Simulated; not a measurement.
# Se_O in SnO2 (P4_2/mnm), charge 0, part 2 of 2

How does the lattice of SnO2 (P4_2/mnm) respond to Se_O at charge 0, and which states lie at the filling edge? The model is a cell of 72 host atoms with 1 O taken out and 1 Se put in.

Plane-wave PAW DFT, r2SCAN; relaxation and single points of a defect supercell.

So far: The structure; Relaxing the atoms, r2SCAN.

### 3. Levels and charges at this geometry

Level of this step: plane-wave PAW DFT, r2SCAN; single point of a neutral defect supercell on the structure relaxed with r2SCAN; PAW set soft_1.

The relaxed structure is kept and the sampling changed to a 2×2×2 shifted mesh. This run also reports how far each state near the gap is spread.

The sampling is now a 2×2×2 shifted mesh.

The input, q0.point/input.yaml:

```yaml
crystal:
  checkpoint: "../q0.relax.run"
  host: checkpoint
basis:
  ecutwfc: 500
  xc_grid: 2
hamiltonian:
  xc: r2scan
  pseudopotentials: { kind: paw, paw: { folder: soft_1 } }
kpoints:
  mp_grid: { grid: [2, 2, 2], shift: [0.5, 0.5, 0.5] }
scf:
  occupations: { method: fermi_dirac, width: 0.01 }
  max_iter: 100
output:
  forces: true
  eigenvalues: true
  charged_corrections:
    epsilon: [4.6, 4.6, 4.91]
    static_epsilon: [13.48, 13.48, 10.42]
    defect_position: [0.402971, 0.597029, 0.5]
  eigenstates: { localisation: true }
  populations: true
  band_densities: [{ bands: [v1, v1] }, { bands: [c1, c1] }]
  write_density: true
  write_potential: true
  volumetric_format: npy
checkpoint:
  read: "../q0.relax.run"
  write: "../q0.point.run"
  compress: false
  write_wavefunctions: false
  write_every: 100000
```

On the command line:

```bash
dft run input.yaml --threads 4 --pin off --max-ram 15073MiB --backend cpu --events-out ev --progress --plain --runs-dir out
```

Numbers of over 12 decimals in the logs are rounded to 6 here.

The program printed:

```text
[...]
crystal.checkpoint: the structure is that of <dir>, a `relax` run, at its step 9: its result, under r2scan at a charge of 0 e; 72 atoms read, 0 with a starting moment; crystal.structure_sha256 for this input is
[...]
Crystal: 72 atoms, lattice volume = 869.415 Å³
Basis set: ecut = 500 eV, 22119 PW (Γ), exchange–correlation on 144×144×144 points (8 copies of the dense FFT grid, shifted against one another)
Bands: 389, of which v1, the nominal top of the filled ones, is band 317 counted from 1 (316 counted from 0)
Symmetry: 1 space group operations
[...]
k-points: 4 of 8 (time reversal used)
[...]
Stability of the state it starts from, as read at its close in the unpolarized treatment: not read negative (Ritz values of 1 − χ₀K, real part plus size of imaginary part, from 1.0 to 1.6, by its mixing steps under no symmetry)
[...]
SCF iter   5: F=-177137.172988 eV  HF=-177137.172988 eV  |F-HF|=4.32e-8  |Δ(HF+E_count)|=   8.81e-8  Δρ=3.38e-6  dr2=7.45e-8  dr2_τ=9.33e-9  ethr=1.58e-11  ⟨swp⟩=12.0  Hψ=11199  notcnv=0
SCF 1 converged in 5 iterations: F = -177137.172988 eV  dr2 = 7.45e-8
[...]
SCF converged after 5 iterations
Free energy (F): -177137.172988 eV
[...]
Internal energy: -177137.172988 eV  (E = F + TS)
E sigma→0 (E₀):  -177137.172988 eV
Fermi energy:    10.978916 eV
[...]
--- Forces (eV/Å), atoms counted from 1 ---
  atom   1  Sn     0.00264797     0.00326671     0.00587717
  atom   2  Sn     0.00006397     0.00203710    -0.00056058
  [... 9 atoms left out ...]
  atom  12  O      0.00218201    -0.01786325    -0.00735225
  [... 12 atoms left out ...]
  atom  25  Sn     0.00957676    -0.00200218     0.00199308
  [... 2 atoms left out ...]
  atom  28  Se    -0.01312508     0.00623382     0.01367921
  [... 1 atom left out ...]
  atom  30  O     -0.00076107    -0.00374798    -0.00119991
  [... 5 atoms left out ...]
  atom  36  O     -0.00196429     0.00743287     0.00379942
  [... 8 atoms left out ...]
  atom  45  O      0.00021199     0.00051922    -0.00086554
  [... 16 atoms left out ...]
  atom  62  Sn    -0.00056305    -0.00933432    -0.00712139
  [... 2 atoms left out ...]
  atom  65  O      0.00234749     0.00214773    -0.00051436
  [... 2 atoms left out ...]
  atom  68  Sn     0.00336581     0.00811282     0.00459043
  [... 2 atoms left out ...]
  atom  71  O      0.00449740     0.00268194    -0.00187121
  [... 1 atom left out ...]
  max |Σ_I F_I| component: 1.00e-3 eV/Å
--- Band table (eV) ---
[...]
[... further k-points left out ...]
--- Löwdin populations: 72 sites ---
  site symbol       q [e]
     0     Sn     12.1462
     1     Sn     12.1312
  [... 9 atoms left out ...]
    11      O      6.8714
  [... 12 atoms left out ...]
    24     Sn     12.2890
  [... 2 atoms left out ...]
    27     Se     16.2135
  [... 1 atom left out ...]
    29      O      6.8648
  [... 5 atoms left out ...]
    35      O      6.8648
  [... 8 atoms left out ...]
    44      O      6.8640
  [... 16 atoms left out ...]
    61     Sn     12.3032
  [... 2 atoms left out ...]
    64      O      6.8676
  [... 2 atoms left out ...]
    67     Sn     12.3035
  [... 2 atoms left out ...]
    70      O      6.8676
  [... 1 atom left out ...]
  spilling = 0.005037 (of n_electrons = 634.000000)
--- Band densities, each state counted as filled ---
  window                                       electrons  max residual (eV)  cut levels
  bands: [v1, v1]                               2.000000             1.5e-9           0
  bands: [c1, c1]                               2.000000             2.6e-4           0
```

Elapsed: 2 min, on 4 threads of Intel Xeon 6975P-C (Granite Rapids), shared host; peak memory 7.4 GiB; 7.5 min of CPU time.

Under r2SCAN at a 2×2×2 shifted mesh the largest force component on this structure is 0.02 eV/Å.

States next to the filling edge at the first k-point, on the run's own zero (eigenstates.tsv). The participation number counts the atoms that a state is spread over, of 72; bands count from 0.

```csv
spin,band,energy (eV),occupation,participation,largest share on,share
both,311,8.668,2.00,28.6,O21,0.07
both,312,8.709,2.00,34.3,O24,0.06
both,313,8.962,2.00,43.5,O9,0.04
both,314,9.331,2.00,9.9,Se28,0.22
both,315,9.401,2.00,8.5,Se28,0.28
both,316,9.788,2.00,4.1,Se28,0.47
both,317,12.155,0.00,68.9,Sn7,0.02
both,318,13.644,0.00,67.2,Sn7,0.03
both,319,13.710,0.00,67.7,Sn20,0.02
both,320,13.869,0.00,67.5,Sn61,0.03
both,321,14.354,0.00,59.1,Sn7,0.04
```

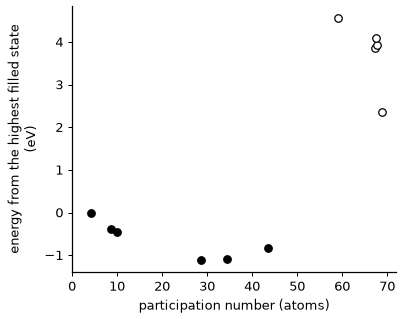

States next to the filling edge at the first k-point: energy against spread. Filled marks are occupied, open marks empty.

Under r2SCAN at the first k-point of a 2×2×2 shifted mesh, the highest filled state is spread over 4 of 72 atoms, and the lowest empty one, 2.37 eV above it, is spread over 69 of 72 atoms.

Löwdin populations of the atoms near the centre, and their excess over far atoms of the same element, which can also hold differences between inequivalent host sites (the log counts sites from 0):

```csv
atom,distance from the centre (Å),electrons,excess
Se28,0.60,16.214,-
Sn62,2.26,12.303,0.167
Sn68,2.26,12.304,0.167
Sn25,2.39,12.289,0.152
O45,2.70,6.864,-0.002
O65,2.95,6.868,0.002
O71,2.95,6.868,0.002
O36,3.01,6.865,-0.001
```

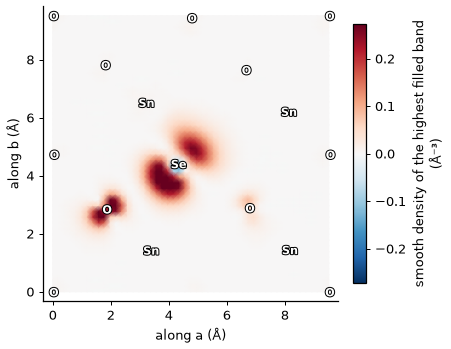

Smooth density of the highest filled band in the ab plane at fractional z = 0.500, through the centre, with atoms of Sn and O and Se within 0.45 Å of it.

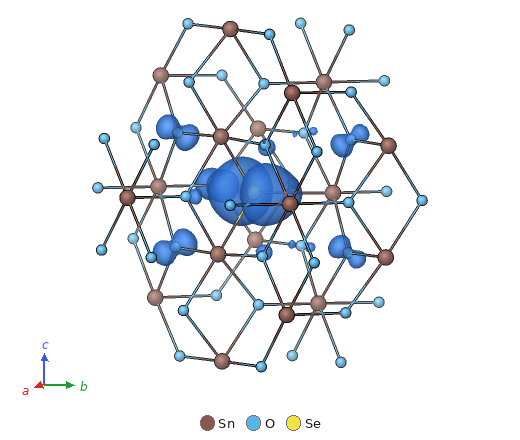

Surfaces of smooth density of the highest filled band = ±0.059 Å⁻³, which hold about 50 % of the integral of its size. The two colours are the two signs. Atoms within 5.5 Å of the centre are drawn.

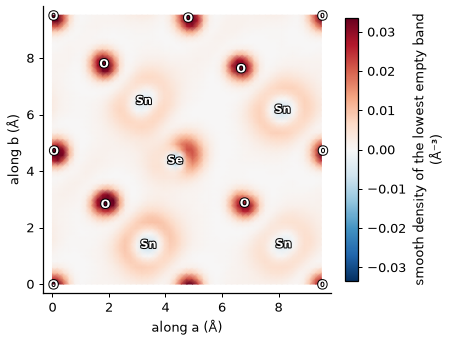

Smooth density of the lowest empty band in the ab plane at fractional z = 0.500, through the centre, with atoms of Sn and O and Se within 0.45 Å of it.

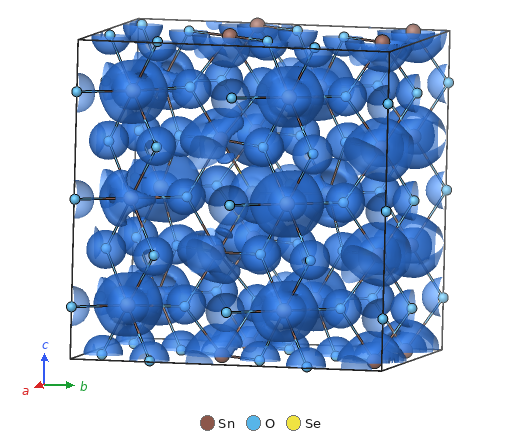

Surfaces of smooth density of the lowest empty band = ±0.005 Å⁻³, which hold about 50 % of the integral of its size. The two colours are the two signs. Bonds to atoms that aren't drawn are left out.

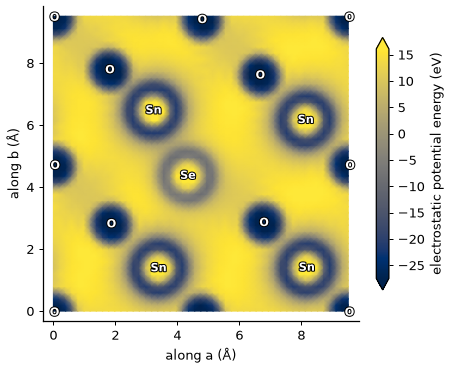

Electrostatic potential energy in the ab plane at fractional z = 0.500, through the centre, with atoms of Sn and O and Se within 0.45 Å of it. With pseudopotentials it is smooth inside the atoms' cores, unlike the true potential.

From the caveats of place-levels on the r2SCAN run of this state at a 2×2×2 shifted mesh, each cut to its opening words:

- charge 0: its displacements don't fall off away from the defect: farther atoms stand 0.051 Å off the host's places

### 4. Outcome

```
charge                                                                 : 0
total moment                                                           : none, the run has no spin polarisation
energy gained in the first finished relaxation of this state as set up : 7.41 eV, from the randomly displaced start
largest displacement from the ideal sites                              : 0.60 Å
neighbours of Se28                                                     : Sn 2.38, Sn 2.42, Sn 2.42, O 2.79, O 2.80, O 2.81, O 2.81 Å
move of Se28 off its site                                              : 0.60 Å
highest filled state at the first k-point                              : spread over 4 of 72 atoms
lowest empty state at the first k-point                                : 2.37 eV above it, spread over 69 of 72 atoms
```

In words: At charge 0 the cell relaxes by 7.41 eV from its start (a figure that depends in part on that start) in its first finished relaxation; after the last one (r2SCAN) atoms stand up to 0.60 Å from the ideal sites; at the first k-point the highest filled state is spread over 4 of 72 atoms and the lowest empty one lies 2.37 eV above it. place-levels (r2SCAN) holds charge 0 at 0 μB, and puts (+1/0) at 0.58 eV and (0/−1) at 1.81 eV (with band filling) above the valence top, with a gap of 1.80 eV. The energy fell by 7.406 eV from the randomly displaced start; against the sites as typed, Se28 ends farthest off, by 0.60 Å, once the mean shift is taken out. Keep in mind: r2SCAN makes the gap too small and tends to spread out bound carriers; spin–orbit coupling, which can matter with heavy atoms, is left out.

[Logs are printed without paths, hosts, clocks, repeated set-up lines and the standing remarks that a program may print on its own settings, such as how far it seeks lower states.]

[Hosts, paths, dates, database ids (printed as entryN), source tags and the programs' standing remarks are cut or masked in the printed files.]

[A defect's name tells the site on which it was built; relaxed atoms can leave that site.]

[For some hosts the program warned that the k-mesh of the response run may be too coarse for force constants and the static dielectric constant; such warnings are not shown here.]
